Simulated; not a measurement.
# Electron bands of BaC₂

BaC₂ (space group R3̄m, No. 166), with a = 5.083 Å and c = 7.362 Å. These bands were calculated with the PBEsol functional (a plane-wave cutoff of 420 eV and 9 × 9 × 9 k-points). Dots are the computed points. Zero is the top of the valence band.

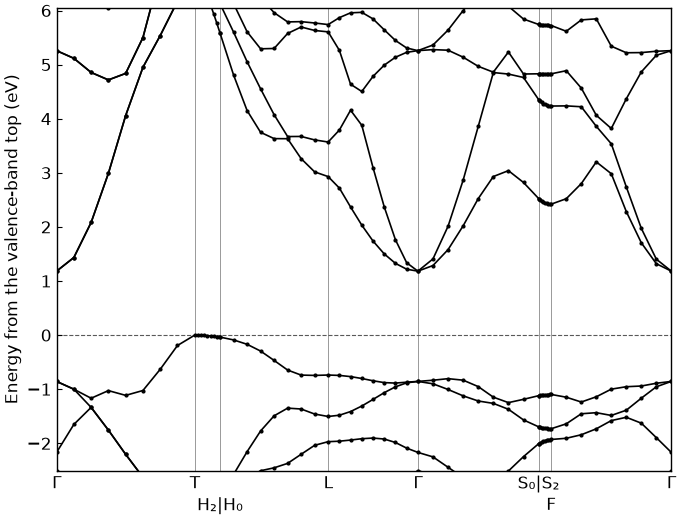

On the lines shown, the highest filled state is at T, the lowest empty one at Γ. The gap between them is 1.18 eV and indirect; the smallest vertical gap is 2.04 eV, at Γ. PBEsol as a rule gives too small a gap, so the measured one is probably larger. The run leaves out spin–orbit coupling, which splits some of these bands by up to a few tenths of an eV. Whether BaC₂ takes this structure at room conditions isn't tested here.

| point | highest filled (eV) | lowest empty (eV) | difference (eV) |
| --- | --- | --- | --- |
| Γ | −0.86 | 1.18 | 2.04 |
| T | 0.00 | 6.60 | 6.60 |
| H₂ | −0.04 | 5.58 | 5.62 |
| H₀ | −0.04 | 5.58 | 5.62 |
| L | −0.74 | 2.93 | 3.67 |
| S₀ | −1.12 | 2.52 | 3.65 |
| S₂ | −1.12 | 2.52 | 3.65 |
| F | −1.10 | 2.42 | 3.52 |

Some of these levels lie outside the frame of the plot.

What the underlying runs cost (PBEsol, BaC2, 3 atoms, k-mesh 9×9×9, cutoff 420 eV), all on 2 threads of Arm Neoverse V2, shared host:

| run | dense mesh | wall time |
| --- | --- | --- |
| cell relaxation | – | 7.7 s |
| SCF, dense-mesh levels and bands, from a saved state | 18×18×18 | 11 s |
